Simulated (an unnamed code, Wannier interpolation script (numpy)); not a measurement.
**Strain and the Hall conductivities of BaHg**

Aim: follow the Hall conductivities of BaHg as the cell is strained.

Calculated with the unnamed code; PBEsol, plane waves, spinors with spin–orbit coupling; Wannier interpolation.

## Step 1: The structure

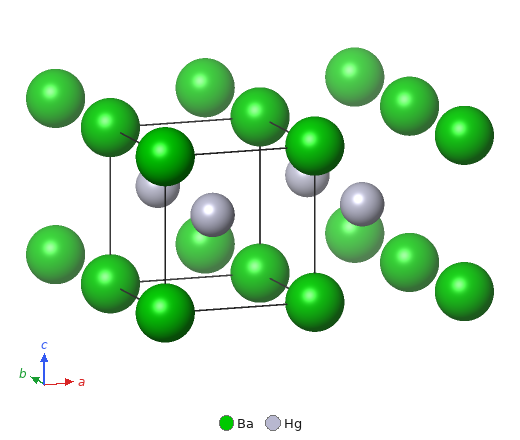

The starting structure, seen slightly off an axis (barium green, mercury light grey). 2×2×1 cells are drawn. Some periodic images of atoms are drawn too.

Structure file:

```cif
data_structure
_symmetry_space_group_name_H-M 'P 1'
_symmetry_Int_Tables_number 1
_cell_length_a 4.1788
_cell_length_b 4.1788
_cell_length_c 4.1788
_cell_angle_alpha 90.000
_cell_angle_beta 90.000
_cell_angle_gamma 90.000
_cell_volume 72.97
loop_
_atom_site_label
_atom_site_type_symbol
_atom_site_fract_x
_atom_site_fract_y
_atom_site_fract_z
_atom_site_occupancy
Ba1 Ba 0.00000 0.00000 0.00000 1
Hg2 Hg 0.50000 0.50000 0.50000 1
```

The cell is taken from the Materials Project. The cell comes from a database of computed structures and need not be a phase that has been made.

## Step 2: Self-consistent run, the unnamed code

Without spin–orbit coupling the spin Hall conductivity of a non-magnetic crystal vanishes, so the run uses two-component states. It also sets the energy scale for the windows of the Wannier step. A path through the zone is solved too, as a test for the model.

input.yaml reads:

```yaml
crystal:
  lattice:
    - [4.17876004, 0.0, 0.0]
    - [0.0, 4.17876004, 0.0]
    - [0.0, 0.0, 4.17876004]
  atoms:
    - { symbol: Ba, position: [0.0, 0.0, 0.0] }
    - { symbol: Hg, position: [0.5, 0.5, 0.5] }
kpoints:
  mp_grid: { grid: [5, 5, 5] }
  band_path:
    path:
      - [0.0, 0.0, 0.0]
      - [0.0, 0.5, 0.0]
      - [0.5, 0.5, 0.0]
      - [0.0, 0.0, 0.0]
      - [0.5, 0.5, 0.5]
      - [0.0, 0.5, 0.0]
    npoints: 15
scf:
  occupations: { method: fermi_dirac, width: 0.05 }
  n_extra_bands: 24
  max_iter: 120
hamiltonian:
  xc: pbesol
magnetization:
  noncollinear: true
  spin_orbit: true
output:
  write_bands: true
  eigenvalues: true
checkpoint:
  write: ck
```

Run with:

```
> dft run input.yaml --threads 4 --pin off --max-ram 9216MiB --backend cpu --events-out ev --progress --plain --runs-dir out
```

Numbers of over 12 decimals in the logs are rounded to 6 here.

What it wrote:

```text
scf.n_extra_bands = 24 over 30 filled bands (N_el = 30.0): the run solves 54 bands
Engine: dft, x86_64-unknown-linux-gnu
Pseudopotentials: kind: paw_fr
Pseudopotential: Ba, paw_fr, valence charge 10, recommended cutoff 420 eV (normal), Ba.paw#standard-fr
Pseudopotential: Hg, paw_fr, valence charge 20, recommended cutoff 420 eV (normal), Hg.paw#standard-fr
Functional definition: PBEsol
[...]
k-point 0: bands = [... 26 lower, 3.8835, 3.8835, 10.8161, 10.8161, 10.8161, 10.8161, 12.6580, 12.6580, ... 20 higher]
  k-point 1: bands = [... 26 lower, 4.3558, 4.3558, 10.2870, 10.2870, 10.8581, 10.8581, 12.1631, 12.1631, ... 20 higher]
  k-point 2: bands = [... 26 lower, 5.4512, 5.4512, 8.4148, 8.4148, 10.9339, 10.9339, 11.4476, 11.4476, ... 20 higher]
  k-point 9: bands = [... 26 lower, 6.3483, 6.3483, 8.8402, 8.8402, 9.2713, 9.2713, 10.1046, 10.1046, ... 20 higher]
[key lines of the parts left out:]
SCF converged after 9 iterations
Magnetization: |M| = 0.0000 μB,  M = (+0.0000, +0.0000, +0.0000) μB
Free energy (F): -19576.301732 eV
Fermi energy:    10.010554 eV
```

Elapsed: 8.6 s, on 4 threads of Intel Xeon Platinum 8488C (Sapphire Rapids), shared host; peak memory 0.78 GiB; 32 s of CPU time.

Numbers from this step:

- Fermi energy: 10.01 eV

The run, held to time reversal, converged; its Fermi energy lies at 10.01 eV on this program's zero.

## Step 3: Wannier functions

Hall sums need up to millions of k-points, far too many to solve directly. Wannier functions carry the Hamiltonian from a coarse mesh to any point. States in the frozen window are kept exactly on the mesh, and the wide outer window gives the s and p orbitals states to project on.

Trial orbitals: Ba 6s, Ba 6p, Ba 5d, Hg 6s, Hg 6p and Hg 5d (36 spinor functions). The windows are counted from the Fermi energy of the run before: outer to 23.0 eV above it, frozen to 3.0 eV.

input.yaml, the sections that differ from step 2:

```yaml
kpoints:
  mp_grid: { grid: [5, 5, 5] }
checkpoint:
  read: ck
output:
  wannier:
    kmesh: [4, 4, 4]
    projections:
      - { species: Ba, l: s, shell: 6 }
      - { species: Ba, l: p, shell: 6 }
      - { species: Ba, l: d, shell: 5 }
      - { species: Hg, l: s, shell: 6 }
      - { species: Hg, l: p, shell: 6 }
      - { species: Hg, l: d, shell: 5 }
    seedname: w
    disentanglement: { window: [1.73, 33.01], frozen_window: [1.73, 13.01] }
# crystal, scf, hamiltonian, magnetization: as in step 2
```

What it wrote:

```text
Ba: the file doesn't list 5d, so it is added from the neutral free atom; the dataset's partial waves leave at most 2.6e-5 of an orbital's norm unspanned inside its sphere
Ba: the file doesn't list 6p, so it is added from the neutral free atom; the dataset's partial waves leave at most 7.6e-5 of an orbital's norm unspanned inside its sphere
[...]
k-point 0: bands = [... 26 lower, 3.8835, 3.8835, 10.8161, 10.8161, 10.8161, 10.8161, 12.6580, 12.6580, ... 20 higher]
  k-point 1: bands = [... 26 lower, 4.3558, 4.3558, 10.2870, 10.2870, 10.8581, 10.8581, 12.1631, 12.1631, ... 20 higher]
  k-point 2: bands = [... 26 lower, 5.4512, 5.4512, 8.4148, 8.4148, 10.9339, 10.9339, 11.4476, 11.4476, ... 20 higher]
  k-point 9: bands = [... 26 lower, 6.3483, 6.3483, 8.8402, 8.8402, 9.2713, 9.2713, 10.1046, 10.1046, ... 20 higher]
[key lines of the parts left out:]
SCF converged after 2 iterations
Magnetization: |M| = 0.0000 μB,  M = (+0.0000, +0.0000, +0.0000) μB
Free energy (F): -19576.301732 eV
Fermi energy:    10.010552 eV
```

Wall time 15 s (4 threads); peak memory 1.1 GiB; 52 s of CPU time.

The run warns that some states missed the solver's threshold; the test on the path below shows whether that reached the model.

The run wrote the overlaps, projections and energies for the next step.

## Step 4: Berry-phase sums

The spin Berry curvature peaks sharply where spin–orbit coupling splits states near the Fermi energy, so the sum is repeated on finer meshes, and a temperature smooths the occupation step.

A script picks the subspace from the projections, lowers the spread by a short descent, and takes spin and orbital operators from the orthonormalised projections. Pairs of states closer than 0.02 eV are damped in the spin and orbital sums (the key broadening serves the optics alone). Meshes are rounded to multiples of the Wannier mesh, and the results are averaged over the point group, which imposes its zeros and equalities. The tops of the windows are set anew from the energies on the Wannier mesh. The key l_leaves_out drops the listed p shells from the orbital operator. 

berry.in reads:

```
seed = w
model = projections
fermi_energy = 10.01055
temperature = 300
threads = 4
electrons = 14
meshes = 24 24 24  52 52 52  76 76 76
reduce_mesh = true
outer_window = 1.73 31.08
frozen_window = 1.73 13.01
subspace_iterations = 15
spread_steps = 150
start = atomic
l_leaves_out = 2 5  # p shells of the metals
broadening = 0.05
bands_file = bands.tsv
path = 0 0 0  0 0.5 0  0.5 0.5 0  0 0 0  0.5 0.5 0.5  0 0.5 0
check_window = 1.5
```

Run with:

```
> python berry.py berry.in
```

What it wrote:

```text
Wannier interpolation of Berry-phase quantities

 bands 96, functions 36, k-points 64 (4 4 4), neighbours 6
 states in the outer window: 70 to 76; frozen: 18 to 22
 subspace: Omega_I = 56.3200 A^2 after 15 iterations; least singular value of the projections 5.39e-02; spread descent 39 steps; share on the trial orbitals 0.9876
 total spread 87.6020 A^2
   n      centre (A)                     spread (A^2)
   1    0.0000    0.0000    0.0000     3.3076
   2    0.0000    0.0000    0.0000     3.3076
   3    0.0000    0.0000   -0.0001     4.5393
   4    0.0000    0.0000   -0.0001     4.5393
   5   -0.0001    0.0000    0.0000     4.5394
   6    0.0000    0.0000    0.0000     4.5394
[...]
sums are averaged over 96 operations of the point group (48 with time reversal)
 Fermi level of the model for 14 electrons at 300 K: 9.9129 eV (-98 meV from the typed one)

 bands on the path within 1.5 eV of the Fermi level: miss against the run's own, r.m.s. 32.4 meV, largest 110 meV (696 levels)
 model ready after 9 s

 anomalous Hall conductivity at the Fermi level (S/cm)
   mesh            T = 0: yz          zx          xy    |  T: yz          zx          xy       seconds   points summed
   24   24   24          0.0         0.0         0.0  |         0.0         0.0         0.0      10.9     13824
   52   52   52          0.0         0.0         0.0  |         0.0         0.0         0.0       4.3      5376
   76   76   76          0.0         0.0         0.0  |         0.0         0.0         0.0      11.3     14080
 mesh 24 24 24: spin Hall z:xy x:yz y:zx      63.0      63.0      63.0; orbital    1419.1    1419.1    1419.1; Nernst   0.000   0.000   0.000
 mesh 52 52 52: spin Hall z:xy x:yz y:zx      63.3      63.3      63.3; orbital    1419.0    1419.0    1419.0; Nernst   0.000   0.000   0.000
 mesh 76 76 76: spin Hall z:xy x:yz y:zx      63.2      63.2      63.2; orbital    1418.6    1418.6    1418.6; Nernst   0.000   0.000   0.000
 largest part removed by the averaging on the shifted mesh 24 24 24 (noise of model and mesh): ahc 0, shc 2, ohc 3

 at the Fermi level, T = 300 K: states below 13.999, density of states 1.346 /eV a cell
[...]
plasma energies xx yy zz (eV):    4.297    4.297    4.297
[...]
spin Hall conductivity ((hbar/e) S/cm); rows current, columns field
   x         0.0        0.0        0.0
             0.0        0.0       63.2
             0.0      -63.2        0.0
   y         0.0        0.0      -63.2
             0.0        0.0        0.0
            63.2        0.0        0.0
   z         0.0       63.2        0.0
           -63.2        0.0        0.0
             0.0        0.0        0.0
 orbital (atom-centred) Hall conductivity ((hbar/e) S/cm); rows current, columns field
   x         0.0        0.0        0.0
             0.0        0.0     1418.6
             0.0    -1418.6        0.0
   y         0.0        0.0    -1418.6
             0.0        0.0        0.0
          1418.6        0.0        0.0
   z         0.0     1418.6        0.0
         -1418.6        0.0        0.0
             0.0        0.0        0.0
[...]
done after 35 s
```

Elapsed: 36 s, on 4 threads; peak memory 0.33 GiB; 2 min of CPU time.

Counting electrons on the dense mesh moves the Fermi energy by -98 meV from the typed one; the mesh and smearing of the self-consistent run and the miss of the model all enter. All sums of the script use the moved value.

The model follows the run's bands within 1.5 eV of the Fermi energy to 32 meV r.m.s. and 110 meV at worst, inside the 50 and 400 meV that were set as limits.

On the meshes from coarse to fine the spin Hall component z:xy at 300 K reads 63, 63 and 63 (hbar/e) S/cm. The last step changes it by under 1 %, so at the Fermi energy the sum has settled for this model.

T = 300 K, mesh [76, 76, 76]. The spin Hall conductivity, z:xy = x:yz = y:zx by shift of the Fermi energy, zero at the neutral filling:

| shift of the Fermi energy (eV) | spin Hall conductivity, z:xy = x:yz = y:zx ((hbar/e) S/cm) |
| --- | --- |
| -1.50 | -1.1 |
| -1.25 | 27.6 |
| -1.00 | 53.4 |
| -0.75 | -5.9 |
| -0.50 | -16.2 |
| -0.25 | 20.2 |
| 0.00 | 63.2 |
| 0.25 | 112 |
| 0.50 | 217 |
| 0.75 | 300 |
| 1.00 | -48 |
| 1.25 | -10.9 |
| 1.50 | -39.8 |

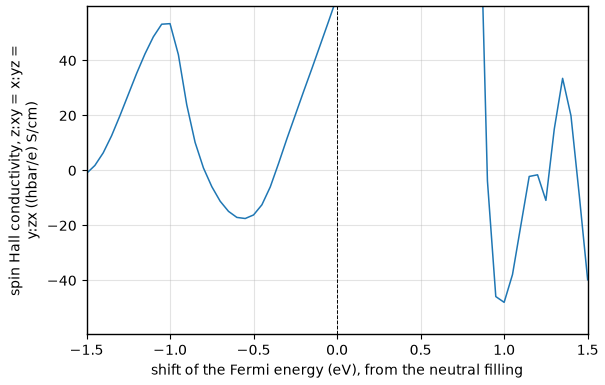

Spin Hall conductivity, z:xy = x:yz = y:zx against shift of the Fermi energy.

## Step 5: SCF on spinors, the unnamed code

The cell is changed (axial strain -0.040, counted from the unstrained cell), and the chain is run anew.

The cell differs from the one that the last finished run ended in (a 4.179 → 4.265 Å, b 4.179 → 4.265 Å, c 4.179 → 4.012 Å).

input.yaml, the sections that differ from step 3:

```yaml
crystal:
  lattice:
    - [4.26492911, 0.0, 0.0]
    - [0.0, 4.26492911, 0.0]
    - [0.0, 0.0, 4.01160964]
  atoms:
    - { symbol: Ba, position: [0.0, 0.0, 0.0] }
    - { symbol: Hg, position: [0.5, 0.5, 0.5] }
kpoints:
  mp_grid: { grid: [5, 5, 5] }
  band_path:
    path:
      - [0.0, 0.0, 0.0]
      - [0.0, 0.5, 0.0]
      - [0.5, 0.5, 0.0]
      - [0.0, 0.0, 0.0]
      - [0.0, 0.0, 0.5]
      - [0.0, 0.5, 0.5]
    npoints: 15
output:
  write_bands: true
  eigenvalues: true
checkpoint:
  write: ck
# scf, hamiltonian, magnetization: as in step 3
```

Run with:

```
> dft run input.yaml --threads 4 --pin off --max-ram 9216MiB --backend cpu --events-out ev --progress --plain --runs-dir out
```

What it wrote:

```text
[...]
Crystal: 2 atoms, lattice volume = 72.970 Å³
Basis set: ecut = 420 eV, 1421 PW (Γ)
Bands: 54, of which v1, the nominal top of the filled ones, is band 30 counted from 1 (29 counted from 0)
Symmetry: 16 space group operations + 16 with time reversal
[...]
k-points: 18 of 125
Projection manifold: j_resolved (fully-relativistic pseudo-atomic orbitals)
[...]
k-point 0: bands = [... 26 lower, 3.8831, 3.8831, 10.7504, 10.7504, 10.8319, 10.8319, 12.5866, 12.5866, ... 20 higher]
  k-point 1: bands = [... 26 lower, 4.3827, 4.3827, 10.5430, 10.5430, 10.9112, 10.9112, 12.0094, 12.0094, ... 20 higher]
  k-point 2: bands = [... 26 lower, 5.5855, 5.5855, 8.5659, 8.5659, 11.0610, 11.0610, 11.2305, 11.2305, ... 20 higher]
  k-point 17: bands = [... 26 lower, 6.3641, 6.3641, 8.8414, 8.8414, 9.2748, 9.2748, 10.1223, 10.1223, ... 20 higher]
[key lines of the parts left out:]
SCF converged after 9 iterations
Magnetization: |M| = 0.0000 μB,  M = (+0.0000, +0.0000, +0.0000) μB
Free energy (F): -19576.285494 eV
Fermi energy:    10.001371 eV
```

Run time: 9.4 s. Hardware: 4 threads; peak memory 0.8 GiB; 36 s of CPU time.

Numbers from this step:

```yaml
fermi_energy: 10.00 eV
```

The run, held to time reversal, converged; its Fermi energy lies at 10.00 eV on this program's zero.

## Step 6: Wannier functions

The Wannier step is made anew for this run.

Trial orbitals: Ba 6s, Ba 6p, Ba 5d, Hg 6s, Hg 6p and Hg 5d (36 spinor functions). The windows are counted from the Fermi energy of the run before: outer to 23.0 eV above it, frozen to 3.0 eV.

input.yaml, the sections that differ from step 5:

```yaml
kpoints:
  mp_grid: { grid: [5, 5, 5] }
checkpoint:
  read: ck
output:
  wannier:
    kmesh: [3, 3, 4]
    projections:
      - { species: Ba, l: s, shell: 6 }
      - { species: Ba, l: p, shell: 6 }
      - { species: Ba, l: d, shell: 5 }
      - { species: Hg, l: s, shell: 6 }
      - { species: Hg, l: p, shell: 6 }
      - { species: Hg, l: d, shell: 5 }
    seedname: w
    disentanglement:
      window: [1.73, 33.0]
      frozen_window: [1.73, 13.0]
      conv_tol: 1.0e-07
      mix: 0.5
    minimise: true
    conv_tol: 1.0e-05
    max_iter: 1500
    write_tb: true
# crystal, scf, hamiltonian, magnetization: as in step 5
```

What it wrote:

```text
[...]
Crystal: 2 atoms, lattice volume = 72.970 Å³
Basis set: ecut = 420 eV, 1421 PW (Γ)
Bands: 54, of which v1, the nominal top of the filled ones, is band 30 counted from 1 (29 counted from 0)
Symmetry: 16 space group operations + 16 with time reversal
[...]
k-points: 18 of 125
Projection manifold: j_resolved (fully-relativistic pseudo-atomic orbitals)
[...]
WARN: <dir> 1550 periodic images of 1550 elements of H(R) lie 4.88e-4 to 1.95e-3 Å beyond their element's nearest image, near the 9.77e-4 Å window within which an element is shared among its images; whether they share it moves the interpolated H(k) by 7.7e-2 eV (Frobenius norm, root mean square over the Brillouin zone); at the model's own mesh points H(k) does not change
[key lines of the parts left out:]
SCF converged after 2 iterations
Magnetization: |M| = 0.0000 μB,  M = (+0.0000, +0.0000, +0.0000) μB
Free energy (F): -19576.285494 eV
Fermi energy:    10.001370 eV
```

Elapsed: 41 s, on 4 threads; peak memory 0.98 GiB; 2.5 min of CPU time.

Read from the output:

```yaml
gauge_invariant_spread: 50.88 Å²
total_spread: 60.56 Å²
line_searches_of_the_spread: 34
subspace_iterations: 150
mean_miss_of_frozen_states_between_mesh_points: 0.01558 eV
```

The run warns that some states missed the solver's threshold; the test on the path below shows whether that reached the model.

## Step 7: Berry-phase sums

The script again builds its own model from the overlaps and sums it.

berry.in reads:

```
seed = w
model = projections
fermi_energy = 10.00137
temperature = 300
threads = 4
electrons = 14
meshes = 18 18 24  36 36 48  54 54 72
reduce_mesh = true
outer_window = 1.73 32.81
frozen_window = 1.73 13.00
subspace_iterations = 15
spread_steps = 150
start = atomic
broadening = 0.05
bands_file = bands.tsv
path = 0 0 0  0 0.5 0  0.5 0.5 0  0 0 0  0 0 0.5  0 0.5 0.5
check_window = 1.5
```

Run with:

```
> python berry.py berry.in
```

What it wrote:

```text
Wannier interpolation of Berry-phase quantities

 bands 98, functions 36, k-points 36 (3 3 4), neighbours 6
 states in the outer window: 72 to 80; frozen: 18 to 20
 subspace: Omega_I = 51.6049 A^2 after 15 iterations; least singular value of the projections 5.61e-02; spread descent 146 steps; share on the trial orbitals 0.9857
 total spread 64.9632 A^2
   n      centre (A)                     spread (A^2)
   1    1.1370   -0.0002    0.0010     2.4325
   2   -0.1915    1.0360   -0.0039     2.3917
   3    0.0016   -0.0002   -1.0884     2.5760
   4    0.0242   -0.0042    1.1004     2.5655
   5   -1.1370    0.0003   -0.0017     2.4319
   6    0.8316    0.4463   -0.0014     2.4197
[...]
sums are averaged over 32 operations of the point group (16 with time reversal)
 Fermi level of the model for 14 electrons at 300 K: 9.9070 eV (-94 meV from the typed one)

 bands on the path within 1.5 eV of the Fermi level: miss against the run's own, r.m.s. 47.1 meV, largest 218 meV (677 levels)
 model ready after 13 s

 anomalous Hall conductivity at the Fermi level (S/cm)
   mesh            T = 0: yz          zx          xy    |  T: yz          zx          xy       seconds   points summed
   18   18   24          0.0         0.0         0.0  |         0.0         0.0         0.0       6.6      7776
   36   36   48          0.0         0.0         0.0  |         0.0         0.0         0.0       6.0      7056
   54   54   72          0.0         0.0         0.0  |         0.0         0.0         0.0      16.7     19800
 mesh 18 18 24: spin Hall z:xy x:yz y:zx     -21.5      55.7      12.0; orbital    1388.5    1383.4    1371.3; Nernst   0.000   0.000   0.000
 mesh 36 36 48: spin Hall z:xy x:yz y:zx     -10.8      85.3      65.4; orbital    1382.3    1391.8    1370.4; Nernst   0.000   0.000   0.000
 mesh 54 54 72: spin Hall z:xy x:yz y:zx     -11.4      76.6      58.5; orbital    1382.4    1393.5    1368.8; Nernst   0.000   0.000   0.000
 largest part removed by the averaging on the shifted mesh 18 18 24 (noise of model and mesh): ahc 62, shc 72, ohc 16

 at the Fermi level, T = 300 K: states below 14.000, density of states 1.264 /eV a cell
[...]
plasma energies xx yy zz (eV):    4.724    4.724    4.440
[...]
spin Hall conductivity ((hbar/e) S/cm); rows current, columns field
   x         0.0        0.0        0.0
             0.0        0.0       76.6
             0.0      -58.5        0.0
   y         0.0        0.0      -76.6
             0.0        0.0        0.0
            58.5        0.0        0.0
   z         0.0      -11.4        0.0
            11.4        0.0        0.0
             0.0        0.0        0.0
 orbital (atom-centred) Hall conductivity ((hbar/e) S/cm); rows current, columns field
   x         0.0        0.0        0.0
             0.0        0.0     1393.5
             0.0    -1368.8        0.0
   y         0.0        0.0    -1393.5
             0.0        0.0        0.0
          1368.8        0.0        0.0
   z         0.0     1382.4        0.0
         -1382.4        0.0        0.0
             0.0        0.0        0.0
[...]
done after 42 s
```

Elapsed: 42 s, on 4 threads; peak memory 0.27 GiB; 2.3 min of CPU time.

Counting electrons on the dense mesh moves the Fermi energy by -94 meV from the typed one; the mesh and smearing of the self-consistent run and the miss of the model all enter. All sums of the script use the moved value.

The model follows the run's bands within 1.5 eV of the Fermi energy to 47 meV r.m.s. and 218 meV at worst, inside the 50 and 400 meV that were set as limits.

On the meshes from coarse to fine the spin Hall component z:xy at 300 K reads -22, -11 and -11 (hbar/e) S/cm. The value is small, and the last step changes it by about 0.6.

[end of part 1 of 2]

[Logs and program files are shortened in this print: banners, set-up blocks, solver, clock and traceback lines can be left out without a mark of their own.]

[Logs are printed without paths, hosts, clocks, repeated set-up lines and the standing remarks that a program may print on its own settings, such as how far it seeks lower states.]

[Hosts, paths, dates, database ids (printed as entryN), source tags and the programs' standing remarks are cut or masked in the printed files.]

[Where a cell is said to come from a database of computed structures, the database is the Materials Project.]

[Lattice constants of own cells that a recipe calls measured were typed without a cited source.]
